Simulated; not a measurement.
# C₉H₁₅ClHfO: a spread of methods and bases

How do the results and run time of C₉H₁₅ClHfO respond when the settings are drawn wide?

Computed with an electronic-structure code, Gaussian basis. Level: the settings change from run to run.

1 further run of the same task is left out (for a known fault of the program).

**1. The relaxed structure**

The geometry comes from an earlier relaxation with PBE0-D4 in a triple-zeta def2 set; it is a stationary point, not always the lowest conformer. Hf takes a core potential in def2 sets; no spin-orbit term is included.

SMILES `CC[C@@]12[C@H]3[C@H]4[C@H]5[C@@H]1[Hf]4532([CH3])([Cl])[O]C`, 27 atoms, charge 0, spin multiplicity 1.

Atoms are counted from 1 here; the program's logs count them from 0.

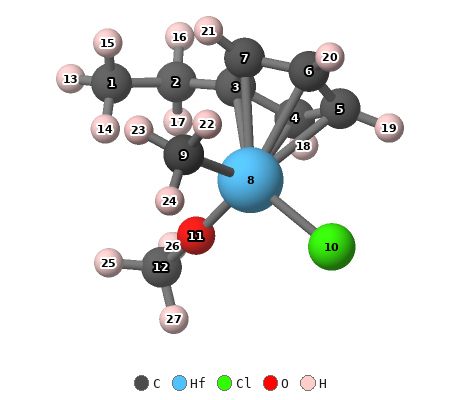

The structure; carbon dark grey, hafnium blue, chlorine green, oxygen red, hydrogen pink; atoms are numbered from 1 in the order of the file.

**2. BHLYP/def2-TZVPP**

Options: charge -1, multiplicity 2, atoms shaken by 0.08 Å, D3(BJ) with three-body dispersion.

in.yaml reads:

```yaml
crystal:
  periodic: [false, false, false]
  atoms:
    - {symbol: C, position_ang: [1.714158, 1.551616, 0.854406]}
    - {symbol: C, position_ang: [0.351287, 1.706873, 1.283319]}
    - {symbol: C, position_ang: [-0.585062, 1.053132, 0.436921]}
    - {symbol: C, position_ang: [-1.930870, 0.468698, 0.888173]}
    - {symbol: C, position_ang: [-2.622711, 0.381690, -0.384753]}
    - {symbol: C, position_ang: [-2.023555, 0.798406, -1.572194]}
    - {symbol: C, position_ang: [-0.741388, 1.297547, -1.022423]}
    - {symbol: Hf, position_ang: [-0.597115, -1.233134, -0.664339]}
    - {symbol: C, position_ang: [0.924430, -0.972304, -2.408361]}
    - {symbol: Cl, position_ang: [-1.970811, -2.978952, -1.521216]}
    - {symbol: O, position_ang: [0.568030, -1.745366, 0.901013]}
    - {symbol: C, position_ang: [1.012771, -2.088443, 2.043715]}
    - {symbol: H, position_ang: [2.540184, 2.063303, 1.489572]}
    - {symbol: H, position_ang: [2.131334, 0.415399, 0.505921]}
    - {symbol: H, position_ang: [1.827424, 2.073520, -0.176602]}
    - {symbol: H, position_ang: [0.206198, 2.606134, 1.632308]}
    - {symbol: H, position_ang: [0.398315, 1.207369, 2.125240]}
    - {symbol: H, position_ang: [-2.123079, 0.228941, 1.648333]}
    - {symbol: H, position_ang: [-3.671331, -0.377268, -0.467395]}
    - {symbol: H, position_ang: [-2.358520, 0.773716, -2.673683]}
    - {symbol: H, position_ang: [0.067718, 1.779715, -1.696820]}
    - {symbol: H, position_ang: [0.554719, -0.504818, -3.454165]}
    - {symbol: H, position_ang: [1.764334, -0.321309, -1.995171]}
    - {symbol: H, position_ang: [1.427091, -2.166318, -2.533137]}
    - {symbol: H, position_ang: [2.223974, -1.964980, 1.935492]}
    - {symbol: H, position_ang: [0.762688, -1.475232, 2.857127]}
    - {symbol: H, position_ang: [0.998176, -3.118417, 2.440367]}
basis:
  gaussian: {orbitals: def2-TZVPP}
total_charge: -1
magnetization: {spin_polarized: true, initial_magnetization: 1}
hamiltonian: {xc: {name: BHLYP}, dispersion: d3bjatm}
```

Command:

```console
> dft run in.yaml --threads 11 --pin off --events-out ev --progress --plain --max-ram 120832MiB --backend cuda --devices 0, --max-vram 75GiB
```

Standard output:

```text
Functional definition: BHLYP
  name "BHLYP"
  cite "Becke, J. Chem. Phys. 98, 1372 (1993) doi:10.1063/1.464304"
  cite "Becke, Phys. Rev. A 38, 3098 (1988) doi:10.1103/PhysRevA.38.3098"
  cite "Lee, Yang & Parr, Phys. Rev. B 37, 785 (1988) doi:10.1103/PhysRevB.37.785"
  parameter a = 0.5
  exchange = (1 - a)*b88_x + a*exact_x
  correlation = lyp_c
3846 factors; their error is unknown
mean field evaluation 1: about -25428.8833 eV, gradient 5.9e1 eV
mean field evaluation 2: about -25402.8132 eV, gradient 9.6e1 eV
mean field evaluation 4: about -25445.6073 eV, gradient 7.3e0 eV
mean field evaluation 8: about -25445.9522 eV, gradient 6.3e-1 eV
mean field evaluation 16: about -25446.0953 eV, gradient 7.6e-2 eV
mean field evaluation 32: about -25446.1009 eV, gradient 4.5e-6 eV
mean field -25446.10087079 eV, -935.1269590150 hartree, gradient 4.5e-6 eV, S^2 0.754984; 6 other end points of the search recorded, 0 dependent functions left out
reference -25446.10116267 eV, -935.1269697414 hartree; 54, 53 occupied and 564, 565 virtual orbitals, 3846 factors
Total energy: -25447.33166169 eV, -935.1721897462 hartree
```

It took 7.5 s on 1 × H100 with 11 threads of AMD EPYC 7R13, shared host; peak host memory 1.6 GiB.

⟨S²⟩ 0.755.

**3. B2PLYP/x2c-TZVPPall**

This run has atoms shaken by 0.15 Å.

in.yaml reads:

```yaml
crystal:
  periodic: [false, false, false]
  atoms:
    - {symbol: C, position_ang: [1.551351, 1.683005, 0.665220]}
    - {symbol: C, position_ang: [0.284451, 1.678499, 1.174549]}
    - {symbol: C, position_ang: [-0.658968, 1.002701, 0.205808]}
    - {symbol: C, position_ang: [-1.971709, 0.642320, 0.922179]}
    - {symbol: C, position_ang: [-2.686922, 0.103677, -0.250680]}
    - {symbol: C, position_ang: [-2.157528, 1.102258, -1.522873]}
    - {symbol: C, position_ang: [-0.907535, 1.443307, -0.971567]}
    - {symbol: Hf, position_ang: [-0.738916, -1.195841, -0.815326]}
    - {symbol: C, position_ang: [0.913698, -0.948372, -1.993569]}
    - {symbol: Cl, position_ang: [-2.037523, -3.212508, -1.775964]}
    - {symbol: O, position_ang: [0.727102, -1.798193, 0.835018]}
    - {symbol: C, position_ang: [0.922082, -2.003941, 1.656829]}
    - {symbol: H, position_ang: [2.392035, 1.866124, 1.323070]}
    - {symbol: H, position_ang: [2.113836, 0.426687, 0.470714]}
    - {symbol: H, position_ang: [1.788571, 2.208420, -0.384123]}
    - {symbol: H, position_ang: [0.269190, 2.617841, 1.839106]}
    - {symbol: H, position_ang: [0.276390, 1.153450, 2.088014]}
    - {symbol: H, position_ang: [-2.219855, 0.327201, 1.613856]}
    - {symbol: H, position_ang: [-3.753743, -0.131399, -0.631002]}
    - {symbol: H, position_ang: [-2.481187, 0.811946, -2.537624]}
    - {symbol: H, position_ang: [-0.015578, 1.933205, -1.745432]}
    - {symbol: H, position_ang: [0.522037, -0.656857, -3.120891]}
    - {symbol: H, position_ang: [1.709188, -0.375250, -1.915276]}
    - {symbol: H, position_ang: [1.166280, -1.896821, -2.327474]}
    - {symbol: H, position_ang: [2.076085, -2.002819, 2.133365]}
    - {symbol: H, position_ang: [0.603722, -1.282425, 2.495213]}
    - {symbol: H, position_ang: [1.026870, -2.830077, 2.447629]}
basis:
  gaussian: {orbitals: x2c-TZVPPall}
hamiltonian: {xc: {name: B2PLYP}}
output: {forces: true}
```

Launched as before.

Standard output (excerpt; [...] marks lines left out):

```text
Functional definition: B2PLYP
  name "B2PLYP"
  cite "Grimme, J. Chem. Phys. 124, 034108 (2006) doi:10.1063/1.2148954"
  cite "Becke, Phys. Rev. A 38, 3098 (1988) doi:10.1103/PhysRevA.38.3098"
  cite "Lee, Yang & Parr, Phys. Rev. B 37, 785 (1988) doi:10.1103/PhysRevB.37.785"
[...]
4104 factors; integrals over basis functions are off by at most 9.9e-4 eV
[...]
mean field -434462.13313991 eV, -15966.1889038807 hartree, gradient 1.1e-6 eV, S^2 0.000000; 0 other end points of the search recorded, 0 dependent functions left out
38 core orbitals not correlated: weight in the atoms' cores, before any rotation towards them, 1.000 or more for the frozen orbitals, at most 0.000 for the correlated occupied ones
reference -434462.13341774 eV, -15966.1889140909 hartree; 45, 45 occupied and 576, 576 virtual orbitals, 4104 factors
second order -82.84771560 eV of doubles, -0.00000000 eV of singles
[...]
Atom 17 at    -2.219855     0.327201     1.613856 Å, force    -6.130996    -8.770661    21.873818 eV/Å
Atom 18 at    -3.753743    -0.131399    -0.631002 Å, force     1.588591    -0.259628     2.026360 eV/Å
Atom 19 at    -2.481187     0.811946    -2.537624 Å, force     0.396838     0.894150     0.470491 eV/Å
Atom 20 at    -0.015578     1.933205    -1.745432 Å, force    -2.662650    -1.225873     2.652259 eV/Å
Atom 21 at     0.522037    -0.656857    -3.120891 Å, force     0.321594    -0.067014     2.305090 eV/Å
Atom 22 at     1.709188    -0.375250    -1.915276 Å, force     3.835089     2.616166     0.805474 eV/Å
Atom 23 at     1.166280    -1.896821    -2.327474 Å, force     0.956586    -2.546176     0.090801 eV/Å
Atom 24 at     2.076085    -2.002819     2.133365 Å, force     1.614324     0.786104    -0.905518 eV/Å
Atom 25 at     0.603722    -1.282425     2.495213 Å, force    -0.737775     1.008783     1.391591 eV/Å
Atom 26 at     1.026870    -2.830077     2.447629 Å, force    -1.780580    -2.507544    -1.289912 eV/Å
Dipole moment:    -0.251008     0.874692    -0.325940 e Å
```

It took 13 s on 1 × H100 with 11 threads of AMD EPYC 7R13, shared host; peak host memory 8 GiB.

Largest force 105.151 eV/Å, dipole 4.64 D.

**4. r2SCAN50/def2-TZVPD**

in.yaml reads:

```yaml
crystal:
  periodic: [false, false, false]
  atoms:
    - {symbol: C, position_ang: [1.778229, 1.576188, 0.701522]}
    - {symbol: C, position_ang: [0.366637, 1.645035, 1.262353]}
    - {symbol: C, position_ang: [-0.704220, 1.160454, 0.334009]}
    - {symbol: C, position_ang: [-1.886166, 0.482311, 0.717735]}
    - {symbol: C, position_ang: [-2.679329, 0.264340, -0.432424]}
    - {symbol: C, position_ang: [-1.983957, 0.788482, -1.536711]}
    - {symbol: C, position_ang: [-0.765853, 1.333188, -1.068894]}
    - {symbol: Hf, position_ang: [-0.617023, -1.154232, -0.675739]}
    - {symbol: C, position_ang: [0.909760, -0.966815, -2.291176]}
    - {symbol: Cl, position_ang: [-1.999185, -2.948980, -1.420983]}
    - {symbol: O, position_ang: [0.440819, -1.801464, 0.774483]}
    - {symbol: C, position_ang: [1.064601, -2.048264, 1.988092]}
    - {symbol: H, position_ang: [2.498952, 1.965774, 1.423159]}
    - {symbol: H, position_ang: [2.060339, 0.547969, 0.463982]}
    - {symbol: H, position_ang: [1.876010, 2.167759, -0.211360]}
    - {symbol: H, position_ang: [0.137438, 2.682134, 1.535071]}
    - {symbol: H, position_ang: [0.309630, 1.074065, 2.193514]}
    - {symbol: H, position_ang: [-2.136882, 0.186470, 1.727512]}
    - {symbol: H, position_ang: [-3.628347, -0.249849, -0.462927]}
    - {symbol: H, position_ang: [-2.305578, 0.748793, -2.567667]}
    - {symbol: H, position_ang: [-0.013576, 1.802954, -1.683945]}
    - {symbol: H, position_ang: [0.481987, -0.646410, -3.247195]}
    - {symbol: H, position_ang: [1.734398, -0.286834, -2.055226]}
    - {symbol: H, position_ang: [1.342434, -1.964680, -2.442488]}
    - {symbol: H, position_ang: [2.143383, -1.876621, 1.905946]}
    - {symbol: H, position_ang: [0.671077, -1.394491, 2.775355]}
    - {symbol: H, position_ang: [0.904431, -3.087248, 2.293984]}
basis:
  gaussian: {orbitals: def2-TZVPD}
hamiltonian: {xc: {name: r2SCAN50}}
output: {forces: true}
```

Same command.

Standard output (excerpt; [...] marks lines left out):

```text
Functional definition: r2SCAN50
  name "r2SCAN50"
  cite "Bursch, Neugebauer, Ehlert & Grimme, J. Chem. Phys. 156, 134105 (2022) doi:10.1063/5.0086040"
  cite "Furness, Kaplan, Ning, Perdew & Sun, J. Phys. Chem. Lett. 11, 8208 (2020) doi:10.1021/acs.jpclett.0c02405"
  cite "Furness, Kaplan, Ning, Perdew & Sun, J. Phys. Chem. Lett. 11, 9248 (2020) doi:10.1021/acs.jpclett.0c03077"
  parent r2scan
[...]
3843 factors; their error is unknown
[...]
mean field -25452.62417500 eV, -935.3666860229 hartree, gradient 4.5e-5 eV, S^2 0.000000; 0 other end points of the search recorded, 0 dependent functions left out
[...]
reference -25452.62419280 eV, -935.3666866770 hartree; 53, 53 occupied and 544, 544 virtual orbitals, 3843 factors
Total energy: -25452.62419280 eV, -935.3666866770 hartree
Atom 0 at     1.778229     1.576188     0.701522 Å, force     0.056003    -0.000516    -0.038840 eV/Å
[...]
Atom 17 at    -2.136882     0.186470     1.727512 Å, force     0.074570     0.088844    -0.296483 eV/Å
Atom 18 at    -3.628347    -0.249849    -0.462927 Å, force     0.284043     0.152755     0.007474 eV/Å
Atom 19 at    -2.305578     0.748793    -2.567667 Å, force     0.093665     0.012831     0.308613 eV/Å
Atom 20 at    -0.013576     1.802954    -1.683945 Å, force    -0.216762    -0.147909     0.181928 eV/Å
Atom 21 at     0.481987    -0.646410    -3.247195 Å, force     0.119435    -0.088770     0.244950 eV/Å
Atom 22 at     1.734398    -0.286834    -2.055226 Å, force    -0.218844    -0.178003    -0.059989 eV/Å
Atom 23 at     1.342434    -1.964680    -2.442488 Å, force    -0.104337     0.265080     0.023557 eV/Å
Atom 24 at     2.143383    -1.876621     1.905946 Å, force    -0.333472    -0.050909     0.015251 eV/Å
Atom 25 at     0.671077    -1.394491     2.775355 Å, force     0.108108    -0.195160    -0.251081 eV/Å
Atom 26 at     0.904431    -3.087248     2.293984 Å, force     0.046153     0.320188    -0.102806 eV/Å
Dipole moment:     0.198631     0.611417     0.529558 e Å
```

Wall time 3.4 s (1 × H100 with 11 threads of AMD EPYC 7R13, shared host); peak host memory 1.5 GiB.

Largest force 0.359 eV/Å, dipole 4.00 D.

**5. PBE0-DH/def2-TZVPD**

Set apart from the defaults: charge +1, multiplicity 2, atoms shaken by 0.03 Å, high accuracy.

in.yaml reads:

```yaml
crystal:
  periodic: [false, false, false]
  atoms:
    - {symbol: C, position_ang: [1.750159, 1.574001, 0.684549]}
    - {symbol: C, position_ang: [0.433768, 1.676967, 1.271998]}
    - {symbol: C, position_ang: [-0.685488, 1.153163, 0.352921]}
    - {symbol: C, position_ang: [-1.890738, 0.457668, 0.704434]}
    - {symbol: C, position_ang: [-2.663576, 0.271374, -0.464227]}
    - {symbol: C, position_ang: [-1.966715, 0.746805, -1.575109]}
    - {symbol: C, position_ang: [-0.834242, 1.322693, -1.142468]}
    - {symbol: Hf, position_ang: [-0.615769, -1.109695, -0.670053]}
    - {symbol: C, position_ang: [0.882551, -0.978755, -2.284492]}
    - {symbol: Cl, position_ang: [-1.989825, -2.978035, -1.401711]}
    - {symbol: O, position_ang: [0.440070, -1.814559, 0.797232]}
    - {symbol: C, position_ang: [1.097368, -2.103680, 1.974802]}
    - {symbol: H, position_ang: [2.505508, 1.976326, 1.468309]}
    - {symbol: H, position_ang: [2.082528, 0.557328, 0.438090]}
    - {symbol: H, position_ang: [1.878250, 2.162910, -0.252483]}
    - {symbol: H, position_ang: [0.099763, 2.729998, 1.545775]}
    - {symbol: H, position_ang: [0.320203, 1.119110, 2.170723]}
    - {symbol: H, position_ang: [-2.102799, 0.247161, 1.725229]}
    - {symbol: H, position_ang: [-3.636743, -0.252118, -0.461291]}
    - {symbol: H, position_ang: [-2.250247, 0.741500, -2.571242]}
    - {symbol: H, position_ang: [-0.019504, 1.767726, -1.691732]}
    - {symbol: H, position_ang: [0.526098, -0.644303, -3.243332]}
    - {symbol: H, position_ang: [1.751982, -0.263252, -2.066469]}
    - {symbol: H, position_ang: [1.361556, -1.989467, -2.460653]}
    - {symbol: H, position_ang: [2.134226, -1.858591, 2.013228]}
    - {symbol: H, position_ang: [0.681073, -1.375879, 2.788502]}
    - {symbol: H, position_ang: [0.902229, -3.083444, 2.336033]}
basis:
  gaussian: {orbitals: def2-TZVPD}
total_charge: 1
magnetization: {spin_polarized: true, initial_magnetization: 1}
hamiltonian: {xc: {name: PBE0-DH}}
accuracy: high
output: {forces: true}
```

Launched as before.

Standard output (excerpt; [...] marks lines left out):

```text
Functional definition: PBE0-DH
  name "PBE0-DH"
  cite "Brémond & Adamo, J. Chem. Phys. 135, 024106 (2011) doi:10.1063/1.3604569"
  cite "Perdew, Burke & Ernzerhof, Phys. Rev. Lett. 77, 3865 (1996) doi:10.1103/PhysRevLett.77.3865"
[...]
9857 factors; integrals over basis functions are off by at most 3.9e-6 eV
[...]
mean field -25425.78774453 eV, -934.3804653935 hartree, gradient 6.2e-8 eV, S^2 0.784340; 6 other end points of the search recorded, 0 dependent functions left out
15 core orbitals not correlated: weight in the atoms' cores, before any rotation towards them, 1.000 or more for the frozen orbitals, at most 0.000 for the correlated occupied ones
reference -25425.78774892 eV, -934.3804655548 hartree; 38, 37 occupied and 544, 545 virtual orbitals, 9857 factors
second order -73.67334614 eV of doubles, -0.00000000 eV of singles
[...]
Atom 17 at    -2.102799     0.247161     1.725229 Å, force    -0.544292    -0.485111     0.384320 eV/Å
Atom 18 at    -3.636743    -0.252118    -0.461291 Å, force     0.670756     0.546282    -0.153609 eV/Å
Atom 19 at    -2.250247     0.741500    -2.571242 Å, force    -0.752950    -0.223832    -1.643658 eV/Å
Atom 20 at    -0.019504     1.767726    -1.691732 Å, force    -0.343313     0.125048    -0.396743 eV/Å
Atom 21 at     0.526098    -0.644303    -3.243332 Å, force    -0.389953     0.085354    -0.518371 eV/Å
Atom 22 at     1.751982    -0.263252    -2.066469 Å, force    -1.046750    -0.971137    -0.083245 eV/Å
Atom 23 at     1.361556    -1.989467    -2.460653 Å, force    -0.572948     0.952360     0.370147 eV/Å
Atom 24 at     2.134226    -1.858591     2.013228 Å, force     0.938622    -0.169131    -0.743933 eV/Å
Atom 25 at     0.681073    -1.375879     2.788502 Å, force     0.463067    -1.308797    -1.106150 eV/Å
Atom 26 at     0.902229    -3.083444     2.336033 Å, force    -0.075271    -0.958647    -0.018049 eV/Å
Dipole moment:    -0.107068     1.459466     0.568131 e Å
```

Wall time 39 s (1 × H100 with 11 threads of AMD EPYC 7R13, shared host); peak host memory 21 GiB.

Largest force 4.765 eV/Å, ⟨S²⟩ 0.784.

**6. PBE-QIDH/def2-mTZVP**

This run has atoms shaken by 0.15 Å.

in.yaml reads:

```yaml
crystal:
  periodic: [false, false, false]
  atoms:
    - {symbol: C, position_ang: [1.796310, 1.720659, 0.576204]}
    - {symbol: C, position_ang: [0.561675, 1.761269, 1.325089]}
    - {symbol: C, position_ang: [-0.767829, 1.118797, 0.507320]}
    - {symbol: C, position_ang: [-1.791373, 0.660363, 0.810748]}
    - {symbol: C, position_ang: [-2.274094, 0.260307, -0.478703]}
    - {symbol: C, position_ang: [-1.827110, 0.866375, -1.639772]}
    - {symbol: C, position_ang: [-0.634430, 1.297864, -1.194945]}
    - {symbol: Hf, position_ang: [-0.595097, -0.969267, -0.944069]}
    - {symbol: C, position_ang: [0.853840, -1.071139, -2.249498]}
    - {symbol: Cl, position_ang: [-2.339643, -2.774367, -1.346735]}
    - {symbol: O, position_ang: [0.174050, -1.834069, 0.849992]}
    - {symbol: C, position_ang: [1.228319, -2.042021, 2.014287]}
    - {symbol: H, position_ang: [2.433625, 1.791665, 1.361842]}
    - {symbol: H, position_ang: [2.258812, 0.747240, 0.614175]}
    - {symbol: H, position_ang: [1.850226, 1.931379, -0.170489]}
    - {symbol: H, position_ang: [0.226356, 2.511629, 1.586623]}
    - {symbol: H, position_ang: [0.313430, 1.283599, 1.991784]}
    - {symbol: H, position_ang: [-1.942456, 0.370660, 1.760213]}
    - {symbol: H, position_ang: [-3.754704, -0.395250, -0.452525]}
    - {symbol: H, position_ang: [-2.212202, 0.549697, -2.586821]}
    - {symbol: H, position_ang: [0.037778, 1.945421, -1.636340]}
    - {symbol: H, position_ang: [0.789982, -0.721614, -3.401310]}
    - {symbol: H, position_ang: [1.825284, -0.383988, -1.979276]}
    - {symbol: H, position_ang: [1.323523, -2.081956, -2.543134]}
    - {symbol: H, position_ang: [1.762589, -1.866467, 1.710004]}
    - {symbol: H, position_ang: [0.539569, -1.743605, 2.612928]}
    - {symbol: H, position_ang: [0.566953, -2.843844, 2.464236]}
basis:
  gaussian: {orbitals: def2-mTZVP}
hamiltonian: {xc: {name: PBE-QIDH}}
output: {forces: true}
```

The command is unchanged.

Standard output (excerpt; [...] marks lines left out):

```text
Functional definition: PBE-QIDH
  name "PBE-QIDH"
  cite "Brémond, Sancho-García, Pérez-Jiménez & Adamo, J. Chem. Phys. 141, 031101 (2014) doi:10.1063/1.4890314"
  cite "Perdew, Burke & Ernzerhof, Phys. Rev. Lett. 77, 3865 (1996) doi:10.1103/PhysRevLett.77.3865"
[...]
2915 factors; integrals over basis functions are off by at most 1.1e-3 eV
[...]
mean field -25383.01302811 eV, -932.8085235588 hartree, gradient 3.5e-6 eV, S^2 0.000000; 0 other end points of the search recorded, 0 dependent functions left out
15 core orbitals not correlated: weight in the atoms' cores, before any rotation towards them, 1.000 or more for the frozen orbitals, at most 0.000 for the correlated occupied ones
reference -25383.01304796 eV, -932.8085242884 hartree; 38, 38 occupied and 245, 245 virtual orbitals, 2915 factors
second order -58.34701659 eV of doubles, -0.00000000 eV of singles
[...]
Atom 17 at    -1.942456     0.370660     1.760213 Å, force    -1.823209    -1.327907     2.950712 eV/Å
Atom 18 at    -3.754704    -0.395250    -0.452525 Å, force     4.478211     1.800862    -0.283605 eV/Å
Atom 19 at    -2.212202     0.549697    -2.586821 Å, force    -0.099603     0.447294    -0.559462 eV/Å
Atom 20 at     0.037778     1.945421    -1.636340 Å, force     1.500136     0.930709    -0.765607 eV/Å
Atom 21 at     0.789982    -0.721614    -3.401310 Å, force    -0.448297    -0.281569     2.408927 eV/Å
Atom 22 at     1.825284    -0.383988    -1.979276 Å, force    -2.225003    -1.698915    -0.224641 eV/Å
Atom 23 at     1.323523    -2.081956    -2.543134 Å, force    -0.760624     1.009991     1.254611 eV/Å
Atom 24 at     1.762589    -1.866467     1.710004 Å, force    59.677870    18.208788   -30.583325 eV/Å
Atom 25 at     0.539569    -1.743605     2.612928 Å, force    -1.705213     6.771929     4.979833 eV/Å
Atom 26 at     0.566953    -2.843844     2.464236 Å, force     3.514108    -3.096194    -1.620431 eV/Å
Dipole moment:     0.709944     1.037027     0.439278 e Å
```

Run time: 3.7 s. Hardware: 1 × H100 with 11 threads of AMD EPYC 7R13, shared host; peak host memory 2.3 GiB.

Largest force 71.572 eV/Å, dipole 6.39 D.

(Part 1 of 2 ends here.)
